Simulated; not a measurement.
# C2H5BCl2: single points with varied inputs, part 2 of 2

Gaussian basis; the settings change from run to run. The steps go on from the part before.

## (7) RPBE/def2-SVP

This run has D3(BJ) with three-body dispersion, relativity set to none, high accuracy.

The input, in.yaml:

```yaml
crystal:
  periodic: [false, false, false]
  atoms:
    - {symbol: C, position_ang: [-0.757523, -0.130586, 1.038986]}
    - {symbol: C, position_ang: [0.054800, 0.485411, -0.067828]}
    - {symbol: Cl, position_ang: [1.744622, 0.875720, 0.505858]}
    - {symbol: B, position_ang: [0.610340, -0.438472, -1.198472]}
    - {symbol: Cl, position_ang: [0.786360, 0.153735, -2.831661]}
    - {symbol: H, position_ang: [-0.864756, 0.551963, 1.884169]}
    - {symbol: H, position_ang: [-0.304073, -1.057896, 1.392065]}
    - {symbol: H, position_ang: [-1.757166, -0.361749, 0.658502]}
    - {symbol: H, position_ang: [-0.355127, 1.434360, -0.411251]}
    - {symbol: H, position_ang: [0.925724, -1.563587, -0.967469]}
basis:
  gaussian: {orbitals: def2-SVP}
hamiltonian: {xc: {name: RPBE}, dispersion: d3bjatm, pseudopotentials: {relativity: none}}
accuracy: high
output: {forces: true}
```

Run with:

```sh
$ dft run in.yaml --threads 4 --pin off --events-out ev --progress --plain --max-ram 10444MiB
```

Standard output (excerpt; [...] marks lines left out):

```text
Functional definition: RPBE
  name "RPBE"
  cite "Hammer, Hansen & Nørskov, Phys. Rev. B 59, 7413 (1999) doi:10.1103/PhysRevB.59.7413"
  cite "Perdew, Burke & Ernzerhof, Phys. Rev. Lett. 77, 3865 (1996) doi:10.1103/PhysRevLett.77.3865"
[...]
2412 factors; integrals over basis functions are off by at most 1.1e-8 eV
[...]
mean field -27866.00605572 eV, -1024.0568342905 hartree, gradient 8.1e-8 eV, S^2 0.000000; 0 other end points of the search recorded, 0 dependent functions left out
[...]
reference -27866.00605881 eV, -1024.0568344039 hartree; 28, 28 occupied and 75, 75 virtual orbitals, 2412 factors
Total energy: -27867.26772620 eV, -1024.1031998253 hartree
Atom 0 at    -0.757523    -0.130586     1.038986 Å, force     0.103841     0.068946    -0.125989 eV/Å
Atom 1 at     0.054800     0.485411    -0.067828 Å, force    -0.191794    -0.183731    -0.020463 eV/Å
Atom 2 at     1.744622     0.875720     0.505858 Å, force     0.451750     0.050232     0.098201 eV/Å
Atom 3 at     0.610340    -0.438472    -1.198472 Å, force     0.010682     0.147542     0.098880 eV/Å
Atom 4 at     0.786360     0.153735    -2.831661 Å, force     0.037122     0.156569    -0.376658 eV/Å
Atom 5 at    -0.864756     0.551963     1.884169 Å, force    -0.056778     0.343331     0.436271 eV/Å
Atom 6 at    -0.304073    -1.057896     1.392065 Å, force     0.230116    -0.460471     0.168615 eV/Å
Atom 7 at    -1.757166    -0.361749     0.658502 Å, force    -0.492466    -0.117946    -0.184762 eV/Å
Atom 8 at    -0.355127     1.434360    -0.411251 Å, force    -0.216393     0.464963    -0.195850 eV/Å
Atom 9 at     0.925724    -1.563587    -0.967469 Å, force     0.123922    -0.469435     0.101755 eV/Å
Dipole moment:    -0.330937     0.022288     0.194706 e Å
```

It took 1.2 s on 4 threads of AMD EPYC 9R45, shared host.

Largest force 0.558 eV/Å, dipole 1.85 D.

## (8) B3LYP/6-31++G**

Set apart from the defaults: density fitting with cc-pVTZ-jkfit, finite nuclei, D3(BJ) dispersion.

in.yaml: that of step 7 with these lines changed.

```diff
@@ -14,5 +14,4 @@
 basis:
-  gaussian: {orbitals: def2-SVP}
-hamiltonian: {xc: {name: RPBE}, dispersion: d3bjatm, pseudopotentials: {relativity: none}}
-accuracy: high
+  gaussian: {orbitals: "6-31++G**", fitting: {mean_field: cc-pVTZ-jkfit}, nuclear_model: gaussian}
+hamiltonian: {xc: {name: B3LYP}, dispersion: d3bj}
 output: {forces: true}
```

The command is unchanged.

Standard output (excerpt; [...] marks lines left out):

```text
Functional definition: B3LYP
  name "B3LYP"
  cite "Stephens, Devlin, Chabalowski & Frisch, J. Phys. Chem. 98, 11623 (1994) doi:10.1021/j100096a001"
  cite "Becke, Phys. Rev. A 38, 3098 (1988) doi:10.1103/PhysRevA.38.3098"
  cite "Lee, Yang & Parr, Phys. Rev. B 37, 785 (1988) doi:10.1103/PhysRevB.37.785"
  cite "Vosko, Wilk & Nusair, Can. J. Phys. 58, 1200 (1980) doi:10.1139/p80-159"
[...]
629 factors; integrals over basis functions are off by at most 2.0e-1 eV
[...]
mean field -27878.58985838 eV, -1024.5192805085 hartree, gradient 5.1e-5 eV, S^2 0.000000; 0 other end points of the search recorded, 0 dependent functions left out
[...]
reference -27878.59019256 eV, -1024.5192927893 hartree; 28, 28 occupied and 105, 105 virtual orbitals, 629 factors
Total energy: -27879.02863112 eV, -1024.5354051093 hartree
Atom 0 at    -0.757523    -0.130586     1.038986 Å, force    -0.163258    -0.104268     0.151367 eV/Å
Atom 1 at     0.054800     0.485411    -0.067828 Å, force    -0.255870     0.025126    -0.295307 eV/Å
Atom 2 at     1.744622     0.875720     0.505858 Å, force     0.638745     0.226479     0.306749 eV/Å
Atom 3 at     0.610340    -0.438472    -1.198472 Å, force    -0.106777    -0.332450     0.181646 eV/Å
Atom 4 at     0.786360     0.153735    -2.831661 Å, force     0.042778     0.112523    -0.389209 eV/Å
Atom 5 at    -0.864756     0.551963     1.884169 Å, force    -0.017625     0.044492     0.074865 eV/Å
Atom 6 at    -0.304073    -1.057896     1.392065 Å, force     0.021334    -0.069755     0.040714 eV/Å
Atom 7 at    -1.757166    -0.361749     0.658502 Å, force    -0.078479    -0.020541    -0.023671 eV/Å
Atom 8 at    -0.355127     1.434360    -0.411251 Å, force    -0.067134     0.045577    -0.026097 eV/Å
Atom 9 at     0.925724    -1.563587    -0.967469 Å, force    -0.013714     0.072819    -0.021057 eV/Å
Dipole moment:    -0.406170    -0.048232     0.224839 e Å
```

Wall time 0.6 s (4 threads of AMD EPYC 9R45, shared host).

Largest force 0.744 eV/Å, dipole 2.24 D.

## (9) B97/def2-mTZVP

in.yaml: that of step 8 with these lines changed.

```diff
@@ -14,4 +14,3 @@
 basis:
-  gaussian: {orbitals: "6-31++G**", fitting: {mean_field: cc-pVTZ-jkfit}, nuclear_model: gaussian}
-hamiltonian: {xc: {name: B3LYP}, dispersion: d3bj}
-output: {forces: true}
+  gaussian: {orbitals: def2-mTZVP}
+hamiltonian: {xc: {name: B97}}
```

Same command.

Standard output (excerpt; [...] marks lines left out):

```text
Functional definition: B97
  name "B97"
  cite "Becke, J. Chem. Phys. 107, 8554 (1997) doi:10.1063/1.475007"
[...]
      + integral(e_c_pw_opposite_spin*poly(b97_u_opposite, cos0, cos1, cos2))
1220 factors; their error is unknown
[...]
mean field -27875.36520415 eV, -1024.4007766515 hartree, gradient 5.4e-5 eV, S^2 0.000000; 0 other end points of the search recorded, 0 dependent functions left out
reference -27875.36522987 eV, -1024.4007775966 hartree; 28, 28 occupied and 88, 88 virtual orbitals, 1220 factors
Total energy: -27875.36522987 eV, -1024.4007775966 hartree
```

It took 0.9 s on 4 threads of AMD EPYC 9R45, shared host.

## (10) rPW86-PBE/6-31G*

Options: a grid of angular degree 23, rVV10 dispersion.

in.yaml: that of step 9 with these lines changed.

```diff
@@ -14,3 +14,4 @@
 basis:
-  gaussian: {orbitals: def2-mTZVP}
-hamiltonian: {xc: {name: B97}}
+  gaussian: {orbitals: "6-31G*", final_grid: {core_spheres: 8, valence_spheres: 7, degree: 23}}
+hamiltonian: {xc: {name: rPW86-PBE}, dispersion: rvv10}
+output: {forces: true}
```

Launched as before.

Standard output (excerpt; [...] marks lines left out):

```text
Functional definition: rPW86-PBE+rVV10
  name "rPW86-PBE+rVV10"
  cite "Murray, Lee & Langreth, J. Chem. Theory Comput. 5, 2754 (2009) doi:10.1021/ct900365q"
  cite "Perdew, Burke & Ernzerhof, Phys. Rev. Lett. 77, 3865 (1996) doi:10.1103/PhysRevLett.77.3865"
  cite "Vydrov & Van Voorhis, J. Chem. Phys. 133, 244103 (2010) doi:10.1063/1.3521275"
  cite "Sabatini, Gorni & de Gironcoli, Phys. Rev. B 87, 041108(R) (2013) doi:10.1103/PhysRevB.87.041108"
  parent "pbe"
[...]
1149 factors; their error is unknown
[...]
mean field -27898.86140835 eV, -1025.2642462295 hartree, gradient 6.7e-6 eV, S^2 0.000000; 0 other end points of the search recorded, 0 dependent functions left out
[...]
reference -27898.86147604 eV, -1025.2642487170 hartree; 28, 28 occupied and 65, 65 virtual orbitals, 1149 factors
Total energy: -27898.86147604 eV, -1025.2642487170 hartree
Atom 0 at    -0.757523    -0.130586     1.038986 Å, force    -0.094364    -0.047118     0.091420 eV/Å
Atom 1 at     0.054800     0.485411    -0.067828 Å, force    -0.323568    -0.048237    -0.276982 eV/Å
Atom 2 at     1.744622     0.875720     0.505858 Å, force     0.779576     0.219364     0.322534 eV/Å
Atom 3 at     0.610340    -0.438472    -1.198472 Å, force    -0.069037    -0.259322     0.173363 eV/Å
Atom 4 at     0.786360     0.153735    -2.831661 Å, force     0.057685     0.157357    -0.518975 eV/Å
Atom 5 at    -0.864756     0.551963     1.884169 Å, force    -0.050395     0.185383     0.269950 eV/Å
Atom 6 at    -0.304073    -1.057896     1.392065 Å, force     0.117346    -0.277392     0.112081 eV/Å
Atom 7 at    -1.757166    -0.361749     0.658502 Å, force    -0.290444    -0.071421    -0.098734 eV/Å
Atom 8 at    -0.355127     1.434360    -0.411251 Å, force    -0.174762     0.278805    -0.099484 eV/Å
Atom 9 at     0.925724    -1.563587    -0.967469 Å, force     0.047963    -0.137418     0.024829 eV/Å
Dipole moment:    -0.375998    -0.018486     0.226199 e Å
```

Run time: 0.65 s. Hardware: 4 threads of AMD EPYC 9R45, shared host.

Largest force 0.872 eV/Å, dipole 2.11 D.

## (11) The runs in one table

```tsv
level	charge	multiplicity	geometry	functions	energy (eV)	time
SVWN5/aug-cc-pVTZ	0	1	relaxed, point charge	353	-27771.943	1 s
rPW86-PBE/def2-SVP	0	1	relaxed	103	-27895.529	0.9 s
revPBE0/def2-TZVP	1	2	scaled	197	-27862.715	2.9 s
wB97/def2-mTZVPP	1	2	relaxed	136	-27868.220	8 s
PBE-QIDH/cc-pVTZ-DK	0	1	shaken	228	-27940.721	2.7 s
RPBE/def2-SVP	0	1	relaxed	103	-27867.268	1.2 s
B3LYP/6-31++G**	0	1	relaxed	133	-27879.029	0.6 s
B97/def2-mTZVP	0	1	relaxed	116	-27875.365	0.9 s
rPW86-PBE/6-31G*	0	1	relaxed	93	-27898.861	0.65 s
```

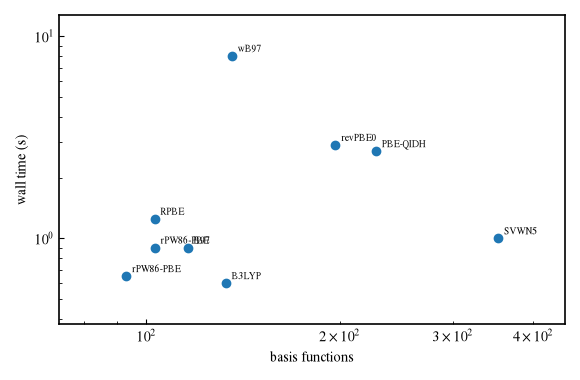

Wall time against the number of basis functions (shared host).

## (12) Results

The summary covers parts 1 to 2.

| quantity | value |
| --- | --- |
| runs | 9 |
| quickest | B3LYP/6-31++G**, 0.6 s |
| slowest | wB97/def2-mTZVPP, 8 s |
| spread of total energies, same state and geometry | 31.6 eV |
| dipole, same state and geometry | 1.82 to 2.24 D |

In words: wB97/def2-mTZVPP took 13 times as long as B3LYP/6-31++G**. The jobs differ in tasks and options as well as level. The totals spread over 32 eV; they can't be compared across methods or bases. At the PBE0-D4/def2-TZVP geometry and in the same state, the sound runs without point charges leave forces up to 0.87 eV/Å (rPW86-PBE/6-31G*), against 4.5 eV/Å where the atoms were moved. At that geometry and state the dipole changes by 23 % between the lowest and highest value.
